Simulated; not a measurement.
# The substitutional impurity Nb_Al in AlN (F-43m) at charge −1, part 2 of 2

Aim: the structure, spin and electronic states of Nb_Al in AlN (F-43m) with charge −1. The model is a cell of 54 host atoms with 1 Al taken out and 1 Nb put in.

Plane-wave PAW DFT, r2SCAN; relaxation and single points of a defect supercell at fixed charge in a uniform background.

So far: Starting point; Geometry, r2SCAN.

## (2) Geometry, r2SCAN (continued)

Level of this step: plane-wave PAW DFT, r2SCAN; relaxation of all atoms of a defect supercell at fixed charge in a uniform background; PAW set soft_1.

The steps of the relaxation:

```
step  energy less that of the first step (eV)  largest force component (eV/Å)
   1                                   0.0000                          2.9580
   2                                  -1.9596                          1.4563
   3                                  -2.7240                          0.7311
   4                                  -2.8582                          0.3578
   5                                  -2.6099                          0.9066
   6                                  -2.8832                          0.2737
   7                                  -2.8930                          0.0591
   8                                  -2.8942                          0.0213
   9                                  -2.8943                          0.0052
```

Relaxation step 5 was tried and not accepted.

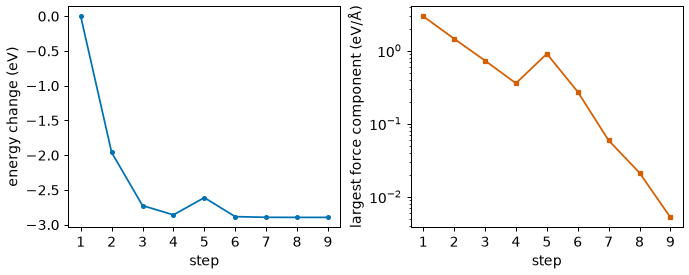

Energy and largest force along the relaxation.

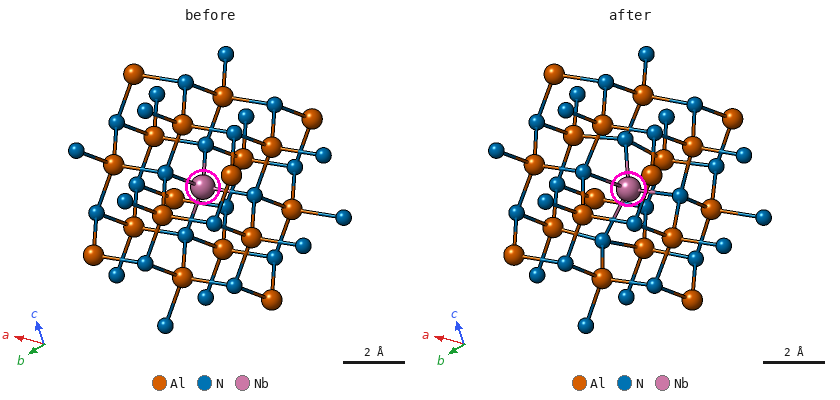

Before and after: the atoms that start within 5 Å of the centre. Nb35, which moves most, is ringed if it is among them.

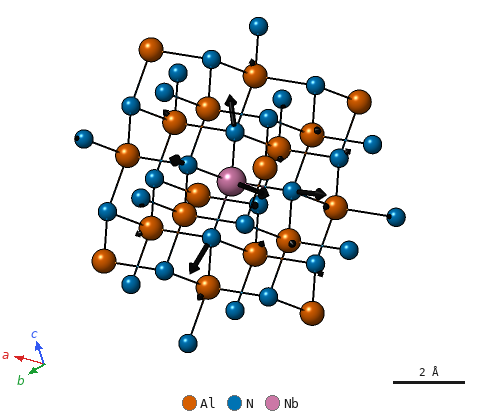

Displacements in the relaxation from the typed sites near the centre, exaggerated, the mean shift taken out; the longest in the cell stands for 0.27 Å.

The atoms that moved most (Å, from the sites as typed, ahead of the random displacement, the mean shift of all atoms taken out):

```
atom      dx      dy      dz  length
Nb35  -0.159  -0.159  -0.158   0.275
 N34  -0.101  -0.101   0.169   0.222
 N18   0.169  -0.101  -0.101   0.221
 N30  -0.101   0.169  -0.101   0.221
 N36   0.074   0.074   0.074   0.129
Al51  -0.014   0.005   0.044   0.046
Al47  -0.014   0.044   0.005   0.046
Al21   0.005  -0.014   0.044   0.046
```

The largest force component ends at 0.0052 eV/Å, within the tolerance of 0.02 eV/Å. The energy fell by 2.89 eV, counted from the randomly displaced start.

Neighbours of Nb35 at the end:

```
atom  distance (Å)
 N34         2.039
 N18         2.039
 N30         2.039
 N36         2.295
Al17         2.843
Al33         2.843
Al29         2.844
Al21         3.144
 Al5         3.144
Al51         3.144
Al13         3.144
Al47         3.144
Al25         3.145
```

## (3) Single point

Defect states can disperse in a cell of this size, so the energy is taken again at a 2×2×2 shifted mesh, on the relaxed structure. This run also reports how far each state near the gap is spread, and the spin density at the nuclei.

The sampling is now a 2×2×2 shifted mesh.

qm1_M3.point/input.yaml

```yaml
crystal:
  checkpoint: "../qm1_M3.relax.run"
  host: checkpoint
total_charge: -1
basis:
  ecutwfc: 500
  xc_grid: 2
hamiltonian:
  xc: r2scan
  pseudopotentials: { kind: paw, paw: { folder: soft_1 } }
kpoints:
  mp_grid: { grid: [2, 2, 2], shift: [0.5, 0.5, 0.5] }
magnetization:
  spin_polarized: true
  initial_magnetization: 3
  spin_locking: { lock_magnetization: hard }
scf:
  occupations: { method: fermi_dirac, width: 0.01 }
  max_iter: 80
output:
  forces: true
  eigenvalues: true
  charged_corrections:
    epsilon: 4.64
    static_epsilon: 8.51
    defect_position: [0.333333, 0.666667, 0.666667]
  eigenstates: { localisation: true }
  populations: true
  efg: {}
checkpoint:
  read: "../qm1_M3.relax.run"
  write: "../qm1_M3.point.run"
  compress: false
  write_wavefunctions: false
  write_every: 100000
```

Run with:

```console
> dft run input.yaml --threads 4 --pin off --max-ram 7536MiB --backend cpu --events-out ev --progress --plain --runs-dir out
```

Numbers of over 12 decimals in the logs are rounded to 6 here.

What it wrote:

```text
[...]
crystal.checkpoint: the structure is that of <dir>, a `relax` run, at its step 9: its result, under r2scan at a charge of -1 e; 54 atoms read, 1 with a starting moment; crystal.structure_sha256 for this input is
Nb: output.efg is read without spin–orbit coupling, which moves field gradients at and beside such atoms by some per cent and up to a factor of two; PAW files take it under magnetization.noncollinear and magnetization.spin_orbit
[...]
Crystal: 54 atoms, lattice volume = 563.102 Å³
Basis set: ecut = 500 eV, 14331 PW (Γ), exchange–correlation on 144×144×144 points (8 copies of the dense FFT grid, shifted against one another)
Bands: 169, of which v1, the nominal top of the filled ones, is band 114 counted from 1 (113 counted from 0)
Symmetry: 1 space group operations
[...]
k-points: 4 of 8 (time reversal used)
[...]
Stability of the state it starts from, as read at its close in the collinear treatment: not read, because the mixer in use, unlike msr1, does not test its closes by its own steps (another_mixer); its run was given moments
Starting moments: Σ|m| = 3 μB on 1 of 54 sites; this step starts from the density that it was given
[...]
SCF iter  11: F=-29075.636812 eV  HF=-29075.636812 eV  |F-HF|=4.98e-9  |Δ(HF+E_count)|=   5.48e-8  Δρ=1.37e-6 (↑1.37e-6 ↓1.05e-6)  dr2=2.38e-8  dr2_τ=2.43e-10  dr2_m=1.03e-9  M=3.000 μB ∫|m|=3.140 μB  ethr=4.41e-11  ⟨swp⟩=11.6  Hψ=5995  notcnv=0
SCF 1 converged in 11 iterations: F = -29075.636812 eV  dr2 = 2.38e-8
[...]
this state was not tested for a lower state beside it, because the mixer in use, unlike msr1, does not test its closes by its own steps (another_mixer; see scf.mixing.algorithm and scf.lower_state_search)
SCF converged after 11 iterations
Magnetization: 3.0000 μB (115.0000 up, 112.0000 down)
Absolute magnetization: 3.1443 μB (∫|ρ↑−ρ↓|, with the PAW one-centre terms)
[...]
Per-site moments (μB) at R_I (Å): [(0.000569358, 0.779357), (0.00148674, 0.777887), (0.00127216, 0.769139), [... 51 left out ...]
Free energy (F): -29075.636812 eV
[...]
Internal energy: -29075.636812 eV  (E = F + TS)
E sigma→0 (E₀):  -29075.636812 eV
Fermi energy:    10.897597 (↑ 10.962776, ↓ 9.165701) eV
[...]
--- Forces (eV/Å), atoms counted from 1 ---
  atom   1  Al     0.02713778     0.03810111     0.04008853
  atom   2  N     -0.04837355    -0.01606319    -0.01649272
  [... 14 atoms left out ...]
  atom  17  Al     0.07964001    -0.08159504    -0.08133254
  atom  18  N     -0.17467493     0.02798283     0.02472198
  [... 4 atoms left out ...]
  atom  23  Al    -0.02161811    -0.01790768    -0.02236277
  [... 5 atoms left out ...]
  atom  29  Al    -0.07936332     0.08109324    -0.08048194
  atom  30  N      0.02597030    -0.17405819     0.02614009
  [... 2 atoms left out ...]
  atom  33  Al    -0.08229947    -0.08128028     0.08037517
  atom  34  N      0.02562167     0.02781310    -0.17399793
  atom  35  Nb     0.09542097     0.09824054     0.09497238
  atom  36  N     -0.02654243    -0.02384572    -0.02653839
  [... 16 atoms left out ...]
  atom  53  Al    -0.01879104    -0.02342372    -0.02381180
  [... 1 atom left out ...]
  max |Σ_I F_I| component: 1.50e-2 eV/Å
--- PAW observables at the nuclei: V_zz in 10²¹ V/m², potentials from the cell's mean, atoms counted from 1 ---
  [... 32 lines on atoms farther from the defect left out ...]
  atom  17  Al V_zz =    -0.523259   η = 0.2870   by run symmetry: allowed
            electrostatic potential = -1231.272579 V   contact ρ = 10107.875976 e/Å³   contact ρ_s (e/Å³): all electrons +0.000003, valence -0.003246
  atom  18  N  V_zz =    -1.417931   η = 0.9126   by run symmetry: allowed
[...]
atom  23  Al V_zz =    -1.077131   η = 0.5642   by run symmetry: allowed
[...]
atom  29  Al V_zz =    -0.523963   η = 0.2903   by run symmetry: allowed
[...]
atom  30  N  V_zz =    -1.417334   η = 0.9133   by run symmetry: allowed
[...]
atom  33  Al V_zz =    -0.524039   η = 0.2872   by run symmetry: allowed
[...]
atom  34  N  V_zz =    -1.418175   η = 0.9127   by run symmetry: allowed
[...]
atom  35  Nb V_zz =    -8.920026   η = 0.0014   by run symmetry: allowed
[...]
atom  36  N  V_zz =    -0.105457   η = 0.0148   by run symmetry: allowed
[...]
atom  53  Al V_zz =    -1.075424   η = 0.5682   by run symmetry: allowed
[...]
--- Charged-cell corrections in eV (Makov–Payne, q = -1.000 e, ε = 4.640 of the electrons, 8.510 with the ions) ---
[...]
E_corr1          = +0.542727  (monopole, q²α_M/2εL)
  F Makov-Payne    = n/a  (the rows are of the electrons' constant alone; dft place-levels tells what screens the charge)
[...]
--- Band table (eV; the first three rows and the last of 8) ---
[...]
[... further k-points left out ...]
--- Löwdin populations: 54 sites ---
  site symbol       q [e]    m [muB]
     0     Al      1.8981     0.0052
     1      N      6.0556     0.0021
  [... 14 atoms left out ...]
    16     Al      1.9630     0.0893
    17      N      5.9538     0.0161
  [... 4 atoms left out ...]
    22     Al      1.9184     0.0203
  [... 5 atoms left out ...]
    28     Al      1.9630     0.0892
    29      N      5.9537     0.0161
  [... 2 atoms left out ...]
    32     Al      1.9630     0.0893
    33      N      5.9538     0.0161
    34     Nb     12.2016     1.9103
    35      N      6.0299     0.0970
  [... 16 atoms left out ...]
    52     Al      1.9184     0.0203
  [... 1 atom left out ...]
  spilling = 0.008229 (of n_electrons = 227.000000)
```

Run time: 2.1 min. Hardware: 4 threads of Arm Neoverse V1, shared host; peak memory 3.1 GiB.

The column dr2 measures how far the density is from self-consistency, as an energy; F and HF (Harris–Foulkes) agree once it is small.

Under r2SCAN at a 2×2×2 shifted mesh the largest force component on this structure is 0.17 eV/Å, so it isn't at rest in these settings.

States next to the filling edge at the first k-point, on the run's own zero (eigenstates.tsv). The participation number counts the atoms that a state is spread over, of 54; bands count from 0.

```
spin  band  energy (eV)  occupation  participation  largest share on  share
down   106        6.707        1.00           26.1               N36   0.10
down   107        6.817        1.00           27.4               N30   0.10
down   108        6.818        1.00           27.4               N34   0.09
down   109        6.926        1.00            5.0               N36   0.41
down   110        7.036        1.00           20.0               N54   0.12
down   111        7.036        1.00           20.0               N32   0.13
down   112       11.919        0.00           18.8              Nb35   0.18
down   113       11.942        0.00           17.5              Nb35   0.21
down   114       11.942        0.00           17.5              Nb35   0.21
down   115       12.289        0.00           49.4              Nb35   0.05
down   116       12.527        0.00            6.8              Nb35   0.36
  up   109        6.782        1.00           29.3               N18   0.07
  up   110        6.991        1.00           20.8               N54   0.11
  up   111        6.991        1.00           20.8               N32   0.12
  up   112       10.197        1.00            8.6              Nb35   0.28
  up   113       10.490        1.00            2.9              Nb35   0.57
  up   114       10.490        1.00            2.9              Nb35   0.57
  up   115       11.819        0.00            8.7              Nb35   0.31
  up   116       11.819        0.00            8.7              Nb35   0.31
  up   117       12.134        0.00           46.2               Al9   0.04
  up   118       12.378        0.00           51.6              Al37   0.03
  up   119       12.505        0.00           41.3              Nb35   0.07
```

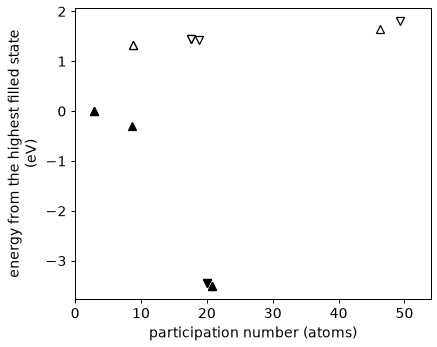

States next to the filling edge at the first k-point: energy against spread. Filled marks are occupied, open marks empty; triangles up and down are the spins.

Under r2SCAN at the first k-point of a 2×2×2 shifted mesh, the highest filled state is spin up, spread over 3 of 54 atoms, and the lowest empty one, 1.33 eV above it, is spin up, spread over 9 of 54 atoms.

Valence electrons by atom (Löwdin), nearest atoms first, with the excess over far atoms of the same element, which can also hold differences between inequivalent host sites (the log counts sites from 0):

```
atom  distance from the centre (Å)  electrons  excess
Nb35                          0.27     12.202       -
 N36                          2.03      6.030  -0.029
 N34                          2.10      5.954  -0.105
 N30                          2.10      5.954  -0.105
 N18                          2.11      5.954  -0.105
Al33                          3.06      1.963   0.063
Al29                          3.06      1.963   0.063
Al17                          3.06      1.963   0.063
```

The largest moments in the atoms' spheres: Nb35 0.84, N36 0.06, N16 0.03, N28 0.03, N12 0.03, N18 0.01 μB.

Contact couplings A = (2/3) μ0 ge μB gN μN ρs / (2S h), for each element's most abundant magnetic isotope:

```
atom  isotope  distance from the centre (Å)  contact spin density (e/Å³)  A (MHz)
Nb35     93Nb                          0.27                        0.137      7.4
 N16      14N                          3.66                        0.436      7.0
 N12      14N                          3.66                        0.436      7.0
 N28      14N                          3.65                        0.436      7.0
 N36      14N                          2.03                        0.325      5.2
Al31     27Al                          3.09                       0.0762      4.4
Al53     27Al                          3.09                       0.0762      4.4
Al23     27Al                          3.09                       0.0761      4.4
 Al5     27Al                          3.13                       0.0654      3.8
Al47     27Al                          3.13                       0.0653      3.8
```

From the caveats of place-levels on the r2SCAN run of this state at a 2×2×2 shifted mesh, each cut to its opening words:

- charge −1 (3 μB): its alignment with the host at atomic sites is doubtful: the mean over the far sites moves by +0.1956 eV from their farther parts to their nearer, more than [...]
- charge −1 (3 μB): flagged: stability check not made

## (4) Results

| Quantity | Value |
| --- | --- |
| charge | −1 |
| total moment | 3.00 μB, locked in the input |
| energy gained in the first finished relaxation of this state as set up | 2.89 eV, from the randomly displaced start |
| largest displacement from the ideal sites | 0.27 Å |
| neighbours of Nb35 | N 2.04, N 2.04, N 2.04, N 2.30, Al 2.84, Al 2.84, Al 2.84 Å |
| move of Nb35 off its site | 0.27 Å |
| highest filled state at the first k-point | spin up, spread over 3 of 54 atoms |
| lowest empty state at the first k-point | 1.33 eV above it, spin up, spread over 9 of 54 atoms |

In words: At charge −1 the cell relaxes by 2.89 eV from its start (a figure that depends in part on that start) in its first finished relaxation; after the last one (r2SCAN) atoms stand up to 0.27 Å from the ideal sites; at the first k-point the highest filled state is spread over 3 of 54 atoms and the lowest empty one lies 1.33 eV above it. place-levels (r2SCAN) holds charge −1 at 3 μB (lowest) and 1 μB (0.13 eV over the lowest), and puts (0/−1) at 3.96 eV above the valence top, with a gap of 3.92 eV. The energy fell by 2.894 eV from the randomly displaced start; against the sites as typed, Nb35 ends farthest off, by 0.27 Å, once the mean shift is taken out. Against a neutral run at the same places, place-levels reads the difference in charge as narrow (0.79 Å where it is widest against the cell, wide from 1.31 Å); the carrier so read can be that of either run. What this leaves open: r2SCAN makes the gap too small and tends to spread out bound carriers; force components of up to 0.17 eV/Å remain in a run at the final settings.

[Logs are printed without paths, hosts, clocks, repeated set-up lines and the standing remarks that a program may print on its own settings, such as how far it seeks lower states.]

[Hosts, paths, dates, database ids (printed as entryN), source tags and the programs' standing remarks are cut or masked in the printed files.]

[A defect's name tells the site on which it was built; relaxed atoms can leave that site.]

[For some hosts the program warned that the k-mesh of the response run may be too coarse for force constants and the static dielectric constant; such warnings are not shown here.]
